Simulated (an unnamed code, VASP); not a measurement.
# Cross-check of HfN between VASP and the unnamed code

Aim: how closely do two programs agree when they are given the same cell, functional and k mesh?

Method: plane waves, with VASP 6.6.1 beside it; single point at PBEsol, in the unnamed code.

The database entry behind the starting cell differs from later determinations by our own check (about 0.3 % short), so it need not match the best structure at ambient conditions.

### Step 1. The starting structure

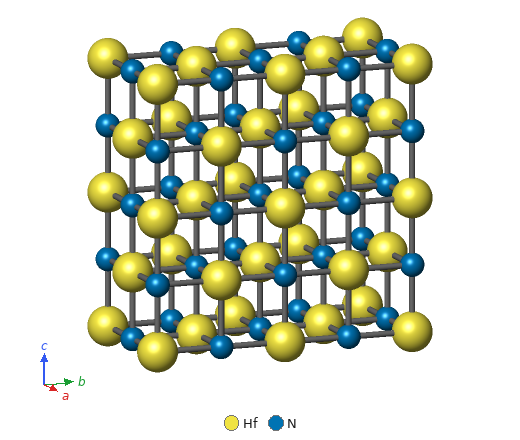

The starting structure, seen slightly off an axis (hafnium yellow, nitrogen blue). 1×2×2 cells are drawn. This picture shows the conventional cell, with its axes. Some periodic images of atoms are drawn too.

Structure file:

```cif
data_structure
_symmetry_space_group_name_H-M 'Fm-3m'
_symmetry_Int_Tables_number 225
_cell_length_a 4.5120
_cell_length_b 4.5120
_cell_length_c 4.5120
_cell_angle_alpha 90.000
_cell_angle_beta 90.000
_cell_angle_gamma 90.000
_cell_volume 91.86
loop_
_atom_site_label
_atom_site_type_symbol
_atom_site_symmetry_multiplicity
_atom_site_Wyckoff_symbol
_atom_site_fract_x
_atom_site_fract_y
_atom_site_fract_z
_atom_site_occupancy
Hf1 Hf 4 a 0.00000 0.00000 0.00000 1
N1 N 4 b 0.50000 0.00000 0.00000 1
```

### Step 2. VASP: single point, PBEsol

A single point gives forces, pressure and levels at one fixed geometry, so differences don't come from the geometry; what else differs is listed under the comparison.

Lines of VASP's logs that name or quote its potential files are left out.

INCAR

```
SYSTEM = HfN
PREC = Accurate
ENCUT = 520
EDIFF = 1E-06
NELM = 100
ISMEAR = -1
SIGMA = 0.05
LREAL = .FALSE.
ALGO = Normal
GGA = PS
NBANDS = 10
LASPH = .TRUE.
LORBIT = 11
LWAVE = .FALSE.
LCHARG = .FALSE.
KPAR = 2
ISIF = 2
```

POSCAR

```
HfN
1.0
    0.0000000000      2.2560000000      2.2560000000
    2.2560000000      0.0000000000      2.2560000000
    2.2560000000      2.2560000000      0.0000000000
Hf N
1 1
Direct
    0.0000000000      0.0000000000      0.0000000000
    0.5000000000      0.5000000000      0.5000000000
```

KPOINTS

```
Automatic mesh
0
Gamma
7 7 7
0 0 0
```

PAW data sets: Hf and N (PBE family, release 64).

Command:

```bash
> mpirun -np 2 vasp_std
```

Numbers of over 12 decimals in the logs are rounded to 6 here.

Output:

```text
[banner, memory and clock lines left out]
running    2 mpi-ranks, on    1 nodes
 distrk:  each k-point on    1 cores,    2 groups
 distr:  one band on    1 cores,    1 groups

 POSCAR found type information on POSCAR HfN
 POSCAR found :  2 types and       2 ions
|                                                                             |
|               ----> ADVICE to this user running VASP <----                  |
|                                                                             |
|     You enforced a specific xc type in the INCAR file but a different       |
|     [... a line on the potential file left out ...]
|     I HOPE YOU KNOW WHAT YOU ARE DOING!                                     |
|                                                                             |

 LDA part: xc-table for (Slater+PW92), standard interpolation
 POSCAR, INCAR and KPOINTS ok, starting setup
 FFT: planning ... GRIDC
 FFT: planning ... GRID_SOFT
 FFT: planning ... GRID
 WAVECAR not read
 entering main loop
       N       E                     dE             d eps       ncg     rms          rms(c)
DAV:   1     0.157559165949E+02    0.15756E+02   -0.42151E+03   400   0.744E+02
DAV:   2    -0.247698563398E+02   -0.40526E+02   -0.39234E+02   630   0.148E+02
DAV:   3    -0.258265592561E+02   -0.10567E+01   -0.10497E+01   482   0.259E+01
DAV:   4    -0.258299768733E+02   -0.34176E-02   -0.34168E-02   488   0.153E+00
DAV:   5    -0.258299878765E+02   -0.11003E-04   -0.11003E-04   476   0.712E-02    0.215E+01
DAV:   6    -0.232593662489E+02    0.25706E+01   -0.14871E+01   492   0.226E+01    0.112E+01
DAV:   7    -0.231306597077E+02    0.12871E+00   -0.45176E-01   450   0.558E+00    0.640E+00
DAV:   8    -0.230624648097E+02    0.68195E-01   -0.88068E-02   464   0.246E+00    0.445E-01
DAV:   9    -0.230618751843E+02    0.58963E-03   -0.37824E-03   468   0.383E-01    0.142E-01
DAV:  10    -0.230617190458E+02    0.15614E-03   -0.28722E-04   476   0.118E-01    0.192E-02
DAV:  11    -0.230617119961E+02    0.70497E-05   -0.84021E-05   506   0.545E-02    0.967E-03
DAV:  12    -0.230617104017E+02    0.15944E-05   -0.50426E-06   446   0.159E-02    0.231E-03
DAV:  13    -0.230617104218E+02   -0.20044E-07   -0.24129E-07   212   0.430E-03
   1 F= -.23061710E+02 E0= -.23057969E+02  d E =-.748215E-02
```

From OUTCAR (step 2):

```text
ion  position               nearest neighbor table
   1  0.000  0.000  0.000-   2 2.26   2 2.26   2 2.26   2 2.26   2 2.26   2 2.26
   2  0.500  0.500  0.500-   1 2.26   1 2.26   1 2.26   1 2.26   1 2.26   1 2.26

  LATTYP: Found a face centered cubic cell.
 ALAT       =     4.5120000000

 Subroutine GETGRP returns: Found 48 space group operations
 (whereof 48 operations were pure point group operations)

The static configuration has the point symmetry O_h .

 Found     20 irreducible k-points:

   k-points           NKPTS =     20   k-points in BZ     NKDIM =     20   number of bands    NBANDS=     10

   dimension x,y,z NGX =    24 NGY =   24 NGZ =   24
   dimension x,y,z NGXF=    48 NGYF=   48 NGZF=   48

   ENCUT  =  520.0 eV  38.22 Ry    6.18 a.u.   5.93  5.93  5.93*2*pi/ulx,y,z

   NELECT =       9.0000    total number of electrons

 k-points in reciprocal lattice and weights: Automatic mesh
   0.00000000  0.00000000  0.00000000       0.003
   0.14285714  0.00000000  0.00000000       0.023
   0.28571429  0.00000000  0.00000000       0.023
   0.42857143  0.00000000  0.00000000       0.023
   0.14285714  0.14285714  0.00000000       0.017
   0.28571429  0.14285714  0.00000000       0.070
   0.42857143  0.14285714  0.00000000       0.070
  -0.42857143  0.14285714  0.00000000       0.070
  -0.28571429  0.14285714  0.00000000       0.070
[...]
-0.42857143  0.42857143  0.14285714       0.070
  -0.28571429  0.42857143  0.14285714       0.070

 average (electrostatic) potential at core
       1 -32.8499       2 -61.2873

 E-fermi :   8.8209

 k-point     1 :       0.0000    0.0000    0.0000
  band No.  band energies     occupation
    ...
      3       5.5928      2.00000
      4       5.5928      2.00000
      5       8.2203      1.99999
      6       8.2203      1.99999
      7       8.2203      1.99999
      8      10.4376      0.00000
      9      10.5520      0.00000
     10      10.5520      0.00000

 k-point     2 :       0.1429    0.0000    0.0000
  band No.  band energies     occupation
    ...
      3       4.6169      2.00000
      4       4.6169      2.00000
      5       8.5970      1.97751
      6       8.8520      0.69835
      7       8.8520      0.69835
      8      11.7311      0.00000
      9      11.9557      0.00000
     10      11.9557      0.00000

 k-point     3 :       0.2857    0.0000    0.0000
  band No.  band energies     occupation
      1      -7.4632      2.00000
      2       1.5661      2.00000
      3       3.2673      2.00000
      4       3.2673      2.00000
      5       9.4399      0.00001
      6      10.3600      0.00000
      7      10.3600      0.00000
      8      13.6881      0.00000
      9      14.6419      0.00000
    ...

  Total       -0.5053063     -0.5053063     -0.5053063     -0.0000000      0.0000000     -0.0000000
  in kB      -35.2547771    -35.2547771    -35.2547771     -0.0000000      0.0000000     -0.0000000
  external PRESSURE =     -35.2547771 kB  Pullay stress =       0.0000000 kB

  energy-cutoff  :      520.00
  volume of cell :       22.96
      direct lattice vectors                 reciprocal lattice vectors
     0.000000000  2.256000000  2.256000000    -0.221631206  0.221631206  0.221631206
     2.256000000  0.000000000  2.256000000     0.221631206 -0.221631206  0.221631206
     2.256000000  2.256000000  0.000000000     0.221631206  0.221631206 -0.221631206

 POSITION                                       TOTAL-FORCE (eV/Angst)
 -----------------------------------------------------------------------------------
      0.00000      0.00000      0.00000        -0.000000     -0.000000      0.000000
      2.25600      2.25600      2.25600         0.000000      0.000000     -0.000000
 -----------------------------------------------------------------------------------
    total drift:                               -0.000000     -0.000000      0.000000

  FREE ENERGIE OF THE ION-ELECTRON SYSTEM (eV)
  ---------------------------------------------------
  free  energy   TOTEN  =       -23.0617104218 eV

  energy  without entropy=      -23.0542282757  energy(sigma->0) =      -23.05796935

 total charge
# of ion       s       p       d       tot
------------------------------------------
    1        0.460   0.731   2.458   3.648
    2        1.229   2.493   0.000   3.721
--------------------------------------------------
tot          1.689   3.223   2.458   7.370

[... 3 further parts left out ...]
```

The run ends at a pressure of -3.53 GPa.

### Step 3. The unnamed code: single point, PBEsol

The unnamed code runs on its default PAW (the set named soft_2) files.

The same cell, functional, mesh and smearing now go to the unnamed code, which takes its cutoff from its data sets.

input.yaml

```yaml
crystal:
  lattice:
    - [0.0, 2.256, 2.256]
    - [2.256, 0.0, 2.256]
    - [2.256, 2.256, 0.0]
  atoms:
    - { symbol: Hf, position: [0.0, 0.0, 0.0] }
    - { symbol: "N", position: [0.5, 0.5, 0.5] }
hamiltonian:
  xc: pbesol
  pseudopotentials: { kind: paw }
kpoints:
  mp_grid: { grid: [7, 7, 7] }
scf:
  occupations: { method: fermi_dirac, width: 0.05 }
  n_extra_bands: 4
output:
  forces: true
  stress: true
  eigenvalues: true
```

Command:

```bash
> dft run input.yaml --threads 2 --pin off --max-ram 4608MiB --backend cpu --events-out ev --progress --plain --runs-dir out
```

Output:

```text
scf.n_extra_bands = 4 over 16 filled bands (N_el = 31.0): the run solves 20 bands
Engine: dft, aarch64-unknown-linux-gnu
Pseudopotentials: kind: paw
Pseudopotential: Hf, paw, valence charge 26, recommended cutoff 420 eV (normal), Hf.paw
Pseudopotential: N, paw, valence charge 5, recommended cutoff 420 eV (normal), N.paw
Functional definition: PBEsol
  exchange = pbesol_x
  correlation = pbesol_c
Crystal: 2 atoms, lattice volume = 22.964 Å³
Basis set: ecut = 420 eV, 459 PW (Γ), exchange–correlation on 48×48×48 points (8 copies of the dense FFT grid, shifted against one another)
Bands: 20, of which v1, the nominal top of the filled ones, is band 16 counted from 1 (15 counted from 0)
Symmetry: 48 space group operations
Space group: Fm-3m (ITA 225), of the structure as read, at distance tolerance 2.8e-5 Å
k-points: 20 of 343
Non-local potential: Hf, projectors of the file, l = 0: 3, l = 1: 2, l = 2: 2, l = 3: 3
Non-local potential: N, projectors of the file, l = 0: 2, l = 1: 2, l = 2: 1
PAW form: soft (Blöchl's): semilocal exchange-correlation on the pseudo side does not see the compensation charge
PAW frozen core: Hf, regenerated for the run's functional, and the local potential with it (the file was generated under x = pbe(κ = 0.804, μ = 0.219515), c = pbe(β = 0.066725))
PAW frozen core: N, regenerated for the run's functional, and the local potential with it (the file was generated under x = pbe(κ = 0.804, μ = 0.219515), c = pbe(β = 0.066725))
PAW one-centre angular grid: Hf, 590 points (default); XC on 64 Gauss nodes
PAW one-centre angular grid: N, 110 points (default); XC on 64 Gauss nodes
Initial density: superposition of atomic densities (neutral atoms: chi_scale 0, normalization atom), corrected by the library's trained network
Initial wavefunctions: pseudopotential atomic-orbital guess
Functional: x = pbesol(κ = 0.804, μ = 0.123457), c = pbesol(β = 0.046)
SCF iter   1: F=—  HF=-15980.237322 eV  |F-HF|=—  |Δ(HF+E_count)|=         —  Δρ=9.04e-3  dr2=1.70e-2  ethr=1.77e-3  ⟨swp⟩=5.2  Hψ=1673  notcnv=0
preconditioner: auto → none  [insulator: Δε(μ)=0.226 eV  Ē_g=18.989 eV  σ=0.050 eV  W_gap=0.54  n_scr=14 (ndim 8)  ℏωp=41.7 eV  f_vac=0.000  D(μ)=0.84/eV (n_scr^D=8)  ε∞_Penn≈5.8]
SCF iter   2: F=—  HF=-15980.232873 eV  |F-HF|=—  |Δ(HF+E_count)|=   4.45e-3  Δρ=2.42e-3  dr2=1.23e-3  ethr=5.50e-5  ⟨swp⟩=2.0  Hψ=671  notcnv=0  defer=3
SCF iter   3: F=—  HF=-15980.232624 eV  |F-HF|=—  |Δ(HF+E_count)|=   2.48e-4  Δρ=5.04e-4  dr2=2.54e-5  ethr=3.96e-6  ⟨swp⟩=2.0  Hψ=604  notcnv=0  defer=3
SCF iter   4: F=—  HF=-15980.232591 eV  |F-HF|=—  |Δ(HF+E_count)|=   3.36e-5  Δρ=2.93e-4  dr2=8.15e-6  ethr=8.20e-8  ⟨swp⟩=2.1  Hψ=713  notcnv=0  defer=3
iter 5 did not close the SCF: its close was put off for the readings that it lacked (scf_convergence_deferred on its scf_iter line)
SCF iter   5: F=-15980.232590 eV  HF=-15980.232590 eV  |F-HF|=3.62e-8  |Δ(HF+E_count)|=   8.44e-7  Δρ=2.33e-5  dr2=6.42e-8  ethr=2.63e-8  ⟨swp⟩=2.1  Hψ=541  notcnv=0  defer=3
SCF iter   6: F=-15980.232590 eV  HF=-15980.232590 eV  |F-HF|=5.71e-10  |Δ(HF+E_count)|=   1.67e-8  Δρ=2.42e-6  dr2=8.16e-10  ethr=2.07e-10  ⟨swp⟩=3.8  Hψ=1768  notcnv=0
SCF 1 converged in 6 iterations: F = -15980.232590 eV  dr2 = 8.16e-10
  greatest PAW one-centre occupation: 0.998 electrons in one spin orbital (limit 2), on the Hf atom at site 0 (counted from 0), in its partial waves of l = 3
SCF converged after 6 iterations
Free energy (F): -15980.232590 eV
Harris-Foulkes:  -15980.232590 eV  (|F-HF|=5.71e-10)
Internal energy: -15980.225504 eV  (E = F + TS)
E sigma→0 (E₀):  -15980.229047 eV
Entropy (-TS):   -0.007086 eV (-3.543 meV/atom)
Fermi energy:    24.026811 eV
--- Per-component energies (eV) ---
  E_band       = 181.476193
  E_kinetic    = 556.893447
  E_local      = -4713.663058  (includes V_loc(G=0)·N_el)
  E_nonlocal   = -1192.663063
  E_hartree    = 2237.084181
  E_xc         = -358.890704
  E_vxc        = -344.366130  (∫ρ·V_xc dr)
  E_paw        = -6929.575012  (= ΣΔE_a)
  E_vpaw       = 1401.104862  (= ΣTr[D̂ρ^β])
  E_aug_tail   = 0.000092  (compensation charges beyond the density's cutoff)
  E_ewald      = -5580.690577
  E_core_change = 1.279190  (= ΣΔE_core)
  E_smearing   = -0.007086  (= −TS)
  E_closure    = -0.000000  (closes the sum)
  Σ components = -15980.232590   (vs F -15980.232590, Δ=0.00e0)
--- Forces (eV/Å), atoms counted from 1 ---
  atom   1  Hf    -0.00000000     0.00000000    -0.00000000
  atom   2  N      0.00000000     0.00000000     0.00000000
  max |Σ_I F_I| component: 1.14e-29 eV/Å
--- Stress (GPa, compression-positive) ---
       -1.715481       0.000000       0.000000
        0.000000      -1.715481       0.000000
        0.000000      -0.000000      -1.715481
  P = ⅓ Tr σ = -1.7155 GPa (-17.155 kbar)
--- Band table (eV; the first three rows and the last of 20) ---
  k-point 0: bands = [... 12 lower, 20.8869, 20.8869, 20.8869, 23.4064, 23.4064, 23.4064, 25.6064, 25.7352]
  k-point 1: bands = [... 12 lower, 19.2396, 19.8783, 19.8783, 23.8097, 24.0450, 24.0450, 26.8990, 27.1457]
  k-point 2: bands = [... 12 lower, 16.8339, 18.4795, 18.4795, 24.6668, 25.5545, 25.5545, 28.8581, 29.8258]
  k-point 19: bands = [... 12 lower, 17.2986, 18.2678, 18.4431, 24.2402, 25.8467, 29.0037, 29.5378, 30.3559]
```

Wall time 1.1 s (2 threads of Arm Neoverse N1, shared host); peak memory 0.26 GiB.

The column dr2 measures how far the density is from self-consistency, as an energy; F and HF (Harris–Foulkes) agree once it is small.

The run ends at a pressure of -1.72 GPa.

### Step 4. Side by side

Known differences besides the PAW data sets themselves: the data sets hold 31 valence electrons in the unnamed code (default PAW (the set named soft_2) files) and 9 in VASP; the cutoff is 420 eV in the unnamed code and 520 eV in VASP; the unnamed code makes its cores anew for this functional, VASP keeps those of its PBE data sets. Total energies have different zeros and are not compared.

Compared:

```csv
quantity,unnamed code,VASP,difference
pressure (GPa),-1.72,-3.53,+1.81
```

The unnamed code's pressure holds a Pulay correction of 0.51 GPa; VASP's holds none.

### Step 5. Further runs

The difference is large enough to ask for its cause, so further runs change the set-up of one program at a time, as the table lists.

```csv
run,difference in pressure (GPa)
as above,1.8
"cores kept as stored, as VASP does, whose cores stay as stored",1.8
The unnamed code's all-electron LAPW method,1.9
The unnamed code's larger PAW set (cutoff 900 eV),2.0
norm-conserving potentials (cutoff 1143 eV),0.99
```

Wall times of the further runs, in the table's order: the unnamed code 0.98 s, the unnamed code 7.8 s, the unnamed code 2.2 s and the unnamed code 2.1 s, on 2 threads of Arm Neoverse N1, shared host.

### Step 6. Results

```
difference in pressure (single point, PBEsol) : 1.8 GPa
```

What this shows: The difference in pressure is 1.8 GPa (single point, PBEsol), beyond the 1 GPa picked in this series as the mark of a large difference. For single point, PBEsol: norm-conserving potentials (cutoff 1143 eV) cuts the difference in pressure from 1.8 to 0.99 GPa; whether that points to the cause isn't shown, since only the unnamed code's side was varied. The all-electron run, which needs no data set, lies 1.9 GPa from VASP and 0.061 GPa from the unnamed code's PAW result, so it sides with the unnamed code. How closely two codes agree says nothing of how well the functional describes the real material.

[Lines on the potential files, build, host, timing and source positions are cut from VASP's logs without a mark.]

[Logs are printed without paths, hosts, clocks, repeated set-up lines and the standing remarks that a program may print on its own settings, such as how far it seeks lower states.]

[Hosts, paths, dates, database ids (printed as entryN), source tags and the programs' standing remarks are cut or masked in the printed files.]
